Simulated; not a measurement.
**H2O (water), step by step**

Aim: a geometry optimisation (singlet H2O, CCSD(T)/def2-SV(P)), then vibrational wavenumbers (singlet H2O, CCSD(T)/def2-SV(P)), then the energy (singlet H2O, CCSD(T)/6-311G**), then the energy (doublet H2O+, UCCSD(T)/6-311G**), then a structure relaxation (doublet H2O+, UCCSD(T)/def2-SV(P)) of H2O. 

The calculation is run with an electronic-structure code.

7 further runs of the same task are left out: 7 for a known fault of the program.

**Measured values to compare with.**

NIST CCCBDB quotes, for the gas: adiabatic ionisation energy 12.62 eV.

How close the calculation comes is told below.

**1. The molecule**

H2O: 3 atoms, total charge 0, spin state singlet. As SMILES, `O`. All atoms were displaced at random from a relaxed shape. The run starts from this shape.

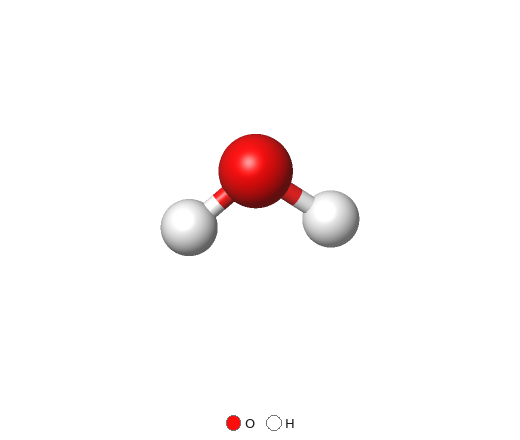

Viewed from a chosen angle; oxygen red, hydrogen white.

**2. A geometry optimisation at CCSD(T)/def2-SV(P) (run 1)**

Input file in.yaml:

```yaml
crystal:
  periodic: [false, false, false]
  atoms:
    - {symbol: O, position_ang: [-0.364895, 0.203150, -0.070873]}
    - {symbol: H, position_ang: [0.476424, 0.506052, 0.329171]}
    - {symbol: H, position_ang: [-0.280865, -0.711253, -0.140801]}
basis:
  gaussian: {orbitals: def2-SV_P_.json}
correlation: {method: ccsd_t}
scf: {omitted_lower_state_checks: [cluster_reference]}
relax: {}
```

The basis set def2-SV(P) is read from a file made from the Basis Set Exchange's data (not shown).

The run is started by

```console
$ dft run in.yaml --threads 1 --pin off --max-ram 2610MiB --events-out events.jsonl --progress --plain --runs-dir runs
```

Output:

```text
Warning: RAYON_NUM_THREADS=1 ignored (pool sized by the plan → 1); use --threads N
The last accepted step is kept in runs//last_step.txt (removed where the run ends without a failure and the disk answers)
[... 29 lines left out ...]
1 core orbitals not correlated: weight in the atoms' cores, before any rotation towards them, 1.000 or more for the frozen orbitals, at most 0.000 for the correlated occupied ones
[... 34 lines left out ...]
1 core orbitals not correlated: weight in the atoms' cores, before any rotation towards them, 1.000 or more for the frozen orbitals, at most 0.000 for the correlated occupied ones
[... 33 lines left out ...]
1 core orbitals not correlated: weight in the atoms' cores, before any rotation towards them, 1.000 or more for the frozen orbitals, at most 0.000 for the correlated occupied ones
[... 16 lines left out ...]
Dipole moment:     0.357010    -0.264063     0.124089 e Å
Checks for a lower state left out: cluster_reference
```

Wall time 0.95 s (1 thread of Arm Neoverse V1, shared host).

The path in brief:

```
step  energy from the first frame kept (eV)  largest force (eV/Å)
   1                                 0.0000                3.0752
   2                                -0.0711                0.6330
   3                                -0.0746                0.0605
   4                                -0.0747                0.0323
   5                                -0.0747                0.0003
```

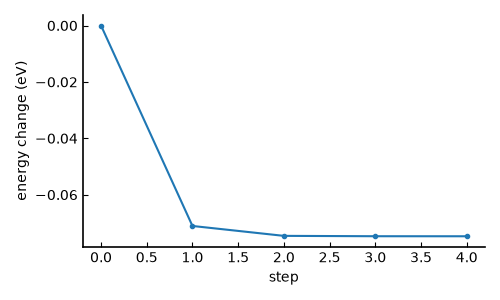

Energy along the run.

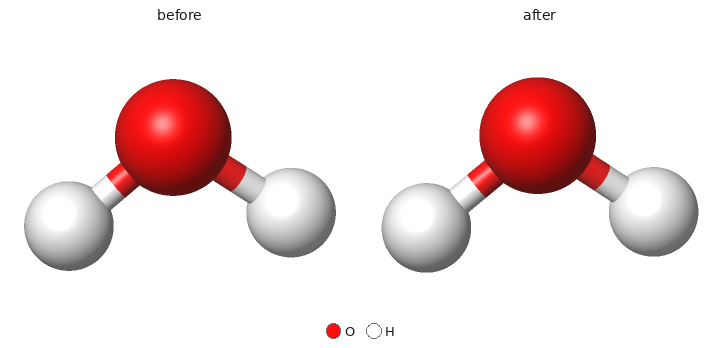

Before and after, at one scale.

After the run. Bond lengths: O1–H2 0.973 Å, O1–H3 0.973 Å. Angles: H2–O1–H3 105.0°.

**3. Vibrational wavenumbers at CCSD(T)/def2-SV(P) (run 2)**

Input file input.yaml:

```yaml
basis:
  gaussian:
    orbitals: def2-SV_P_.json
crystal:
  periodic: [false, false, false]
  atoms:
    - {symbol: O, position_ang: [-0.362343, 0.225574, -0.067158]}
    - {symbol: H, position_ang: [0.477665, 0.513472, 0.330572]}
    - {symbol: H, position_ang: [-0.284658, -0.741096, -0.145917]}
correlation:
  method: ccsd_t
scf:
  omitted_lower_state_checks: [cluster_reference]
phonons:
  temperatures:
    t_min: 298.15
    t_max: 298.15
    t_step: 1
```

The basis set def2-SV(P) is read from a file made from the Basis Set Exchange's data (not shown).

The run is started by

```console
$ dft run input.yaml --threads 1 --pin off --max-ram 2610MiB --events-out events.jsonl --progress --plain --runs-dir runs
```

Output:

```text
Warning: RAYON_NUM_THREADS=1 ignored (pool sized by the plan → 1); use --threads N
[... 11 lines left out ...]
1 core orbitals not correlated: weight in the atoms' cores, before any rotation towards them, 1.000 or more for the frozen orbitals, at most 0.000 for the correlated occupied ones
[... 32 lines left out ...]
1 core orbitals not correlated: weight in the atoms' cores, before any rotation towards them, 1.000 or more for the frozen orbitals, at most 0.000 for the correlated occupied ones
[... 32 lines left out ...]
1 core orbitals not correlated: weight in the atoms' cores, before any rotation towards them, 1.000 or more for the frozen orbitals, at most 0.000 for the correlated occupied ones
[... 31 lines left out ...]
1 core orbitals not correlated: weight in the atoms' cores, before any rotation towards them, 1.000 or more for the frozen orbitals, at most 0.000 for the correlated occupied ones
[... 16 lines left out ...]
Dipole moment:     0.357010    -0.264063     0.124089 e Å
[... 1 line left out ...]
Checks for a lower state left out: cluster_reference
```

Wall time 0.87 s (1 thread of Arm Neoverse V1, shared host).

**4. The energy at CCSD(T)/6-311G(d,p) (run 3)**

Input file job.yaml:

```yaml
basis:
  gaussian:
    orbitals: 6-311G_st__st_.json
crystal:
  periodic: [false, false, false]
  atoms:
    - symbol: O
      position_ang: [-0.362343, 0.225574, -0.067158]
    - symbol: H
      position_ang: [0.477665, 0.513472, 0.330572]
    - symbol: H
      position_ang: [-0.284658, -0.741096, -0.145917]
correlation:
  method: ccsd_t
scf:
  omitted_lower_state_checks: [cluster_reference]
output:
  orbitals: {seedname: orbitals}
```

The basis set 6-311G** is read from a file made from the Basis Set Exchange's data (not shown).

The run is started by

```console
$ dft run job.yaml --threads 1 --pin off --max-ram 2610MiB --events-out events.jsonl --progress --plain --runs-dir runs
```

Output (excerpt; [...] marks lines left out):

```text
Warning: RAYON_NUM_THREADS=1 ignored (pool sized by the plan → 1); use --threads N
Functional definition: HF
  name "HF"
[...]
246 factors; integrals over basis functions are off by at most 1.0e-3 eV
[...]
mean field -2069.28713495 eV, -76.0448995962 hartree, gradient 1.3e-6 eV, S^2 0.000000; 0 other end points of the search recorded, 0 dependent functions left out
1 core orbitals not correlated: weight in the atoms' cores, before any rotation towards them, 1.000 or more for the frozen orbitals, at most 0.000 for the correlated occupied ones
reference -2069.28713495 eV, -76.0448995962 hartree; 4, 4 occupied and 25, 25 virtual orbitals, 246 factors
second order -5.94283198 eV of doubles, -0.00000000 eV of singles
cycle   1  -6.00355803 eV  change   -6.1e-2 eV  update   3.6e-2
[...]
cycle   9  -6.14632687 eV  change    2.1e-6 eV  update   1.2e-6
perturbative correction -0.13100060 eV, -0.0048141832 hartree
Total energy: -2075.56446241 eV, -76.2755871256 hartree
Checks for a lower state left out: cluster_reference
```

Run time: 0.18 s. Hardware: 1 thread of Arm Neoverse V1, shared host.

**5. The doublet cation: the energy at UCCSD(T)/6-311G(d,p) (run 4)**

Input file job.yaml:

```yaml
crystal:
  periodic: [false, false, false]
  atoms:
    - {symbol: O, position_ang: [-0.362343, 0.225574, -0.067158]}
    - {symbol: H, position_ang: [0.477665, 0.513472, 0.330572]}
    - {symbol: H, position_ang: [-0.284658, -0.741096, -0.145917]}
basis:
  gaussian:
    orbitals: 6-311G_st__st_.json
total_charge: 1
magnetization:
  spin_polarized: true
  initial_magnetization: 1
correlation:
  method: ccsd_t
scf:
  omitted_lower_state_checks: [cluster_reference]
```

The basis set 6-311G** is read from a file made from the Basis Set Exchange's data (not shown).

The run is started by

```console
$ dft run job.yaml --threads 1 --pin off --max-ram 2610MiB --events-out events.jsonl --progress --plain --runs-dir runs
```

Output (excerpt; [...] marks lines left out):

```text
Warning: RAYON_NUM_THREADS=1 ignored (pool sized by the plan → 1); use --threads N
[... 2 set-up lines as earlier in the session ...]
[...]
246 factors; integrals over basis functions are off by at most 1.0e-3 eV
[...]
mean field -2058.51119480 eV, -75.6488910999 hartree, gradient 1.2e-6 eV, S^2 0.756658; 0 other end points of the search recorded, 0 dependent functions left out
1 core orbitals not correlated: weight in the atoms' cores, before any rotation towards them, 1.000 or more for the frozen orbitals, at most 0.000 for the correlated occupied ones
reference -2058.51119480 eV, -75.6488910999 hartree; 4, 3 occupied and 25, 26 virtual orbitals, 246 factors
second order -4.47639135 eV of doubles, -0.00000000 eV of singles
cycle   1  -4.76729975 eV  change   -2.9e-1 eV  update   3.1e-2
[...]
cycle   9  -4.89581584 eV  change   -2.5e-6 eV  update   5.0e-6
perturbative correction -0.08365601 eV, -0.0030743015 hartree
Total energy: -2063.49066665 eV, -75.8318833152 hartree
Checks for a lower state left out: cluster_reference
```

Wall time 0.34 s (1 thread of Arm Neoverse V1, shared host).

**6. The doublet cation: a geometry optimisation at UCCSD(T)/def2-SV(P) (run 5)**

Input file run.yaml:

```yaml
basis:
  gaussian:
    orbitals: def2-SV_P_.json
crystal:
  periodic: [false, false, false]
  atoms:
    - {symbol: O, position_ang: [-0.362343, 0.225574, -0.067158]}
    - {symbol: H, position_ang: [0.477665, 0.513472, 0.330572]}
    - {symbol: H, position_ang: [-0.284658, -0.741096, -0.145917]}
total_charge: 1
magnetization:
  spin_polarized: true
  initial_magnetization: 1
correlation:
  method: ccsd_t
scf:
  omitted_lower_state_checks: [cluster_reference]
relax: {}
```

The basis set def2-SV(P) is read from a file made from the Basis Set Exchange's data (not shown).

The run is started by

```console
$ dft run run.yaml --threads 1 --pin off --max-ram 2610MiB --events-out events.jsonl --progress --plain --runs-dir runs
```

Output:

```text
Warning: RAYON_NUM_THREADS=1 ignored (pool sized by the plan → 1); use --threads N
[... 1 set-up line as earlier in the session ...]
[... 32 lines left out ...]
1 core orbitals not correlated: weight in the atoms' cores, before any rotation towards them, 1.000 or more for the frozen orbitals, at most 0.000 for the correlated occupied ones
[... 40 lines left out ...]
1 core orbitals not correlated: weight in the atoms' cores, before any rotation towards them, 1.000 or more for the frozen orbitals, at most 0.000 for the correlated occupied ones
[... 39 lines left out ...]
1 core orbitals not correlated: weight in the atoms' cores, before any rotation towards them, 1.000 or more for the frozen orbitals, at most 0.000 for the correlated occupied ones
[... 19 lines left out ...]
Dipole moment:     0.379410    -0.280631     0.131875 e Å
Checks for a lower state left out: cluster_reference
```

Run time: 1.7 s. Hardware: 1 thread of Arm Neoverse V1, shared host.

The path in brief:

| step | energy from the first frame kept (eV) | largest force (eV/Å) |
| --- | --- | --- |
| 1 | 0.0000 | 2.2035 |
| 2 | -0.1085 | 0.6643 |
| 3 | -0.1238 | 0.0306 |
| 4 | -0.1239 | 0.0167 |
| 5 | -0.1239 | 0.0001 |

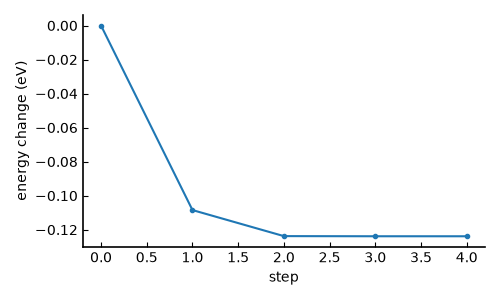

Energy along the run.

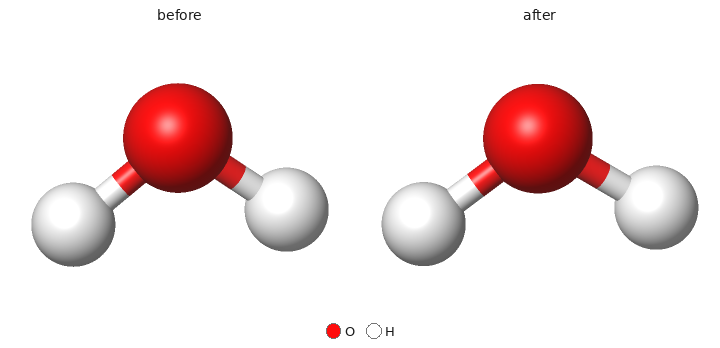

Before and after, at one scale.

After the run. Bond lengths: O1–H2 1.021 Å, O1–H3 1.021 Å. Angles: H2–O1–H3 111.0°.

**7. Outcome**

| quantity | value |
| --- | --- |
| run 1, CCSD(T)/def2-SV(P): total energy at the end | -76.13832 Eh |
| run 1, CCSD(T)/def2-SV(P): dipole moment (correlated density) | 2.21 D |
| run 1, CCSD(T)/def2-SV(P): correlation energy (1 core orbital frozen) | -200.9 mEh |
| run 1, CCSD(T)/def2-SV(P): (T) correction | -1.85 mEh |
| run 1, CCSD(T)/def2-SV(P): T1 diagnostic | 0.006 |
| run 2, CCSD(T)/def2-SV(P): largest force on an atom | 0.000 eV/Å |
| run 2, CCSD(T)/def2-SV(P): lowest harmonic wavenumber | 1682 cm⁻¹ |
| run 2, CCSD(T)/def2-SV(P): highest harmonic wavenumber | 3758 cm⁻¹ |
| run 2, CCSD(T)/def2-SV(P): zero-point energy | 54.3 kJ/mol |
| run 3, CCSD(T)/6-311G**: total energy | -76.27559 Eh |
| run 3, CCSD(T)/6-311G**: HOMO energy (Hartree–Fock orbitals) | -13.56 eV |
| run 3, CCSD(T)/6-311G**: LUMO energy (Hartree–Fock orbitals) | 4.04 eV |
| run 3, CCSD(T)/6-311G**: HOMO–LUMO gap (Hartree–Fock orbitals) | 17.60 eV |
| run 3, CCSD(T)/6-311G**: correlation energy (1 core orbital frozen) | -230.7 mEh |
| run 3, CCSD(T)/6-311G**: (T) correction | -4.81 mEh |
| run 3, CCSD(T)/6-311G**: T1 diagnostic | 0.006 |
| doublet cation, run 4: total energy | -75.83188 Eh |
| doublet cation, run 4: correlation energy (1 core orbital frozen) | -183.0 mEh |
| doublet cation, run 4: (T) correction | -3.07 mEh |
| doublet cation, run 4: ⟨S²⟩ of the reference determinant | 0.757 |
| doublet cation, run 4: T1 diagnostic | 0.007 |
| doublet cation, run 5: total energy at the end | -75.70315 Eh |
| doublet cation, run 5: correlation energy (1 core orbital frozen) | -164.3 mEh |
| doublet cation, run 5: (T) correction | -1.59 mEh |
| doublet cation, run 5: ⟨S²⟩ of the reference determinant | 0.758 |
| doublet cation, run 5: T1 diagnostic | 0.007 |
| vertical ionisation energy (to the doublet cation), CCSD(T)/6-311G** | 12.074 eV |
| adiabatic ionisation energy (to the doublet cation, no zero-point term), CCSD(T)/def2-SV(P) | 11.842 eV |

At CCSD(T)/6-311G**: removing an electron at fixed nuclei costs 12.07 eV (278 kcal/mol). At CCSD(T)/def2-SV(P): the adiabatic ionisation energy (to the doublet cation, no zero-point term) is 11.84 eV (273 kcal/mol). The measured adiabatic value is 12.62 eV (NIST CCCBDB), which includes the change in zero-point energy. The optimisation (run 1, CCSD(T)/def2-SV(P)) took 4 steps and changed the energy by -0.075 eV. Mulliken charges (run 1, CCSD(T)/def2-SV(P)) run from -0.64 on O1 to +0.32 on H3; they depend strongly on the basis. The triples (run 1, CCSD(T)/def2-SV(P)) make up 0.9 % of the correlation energy.
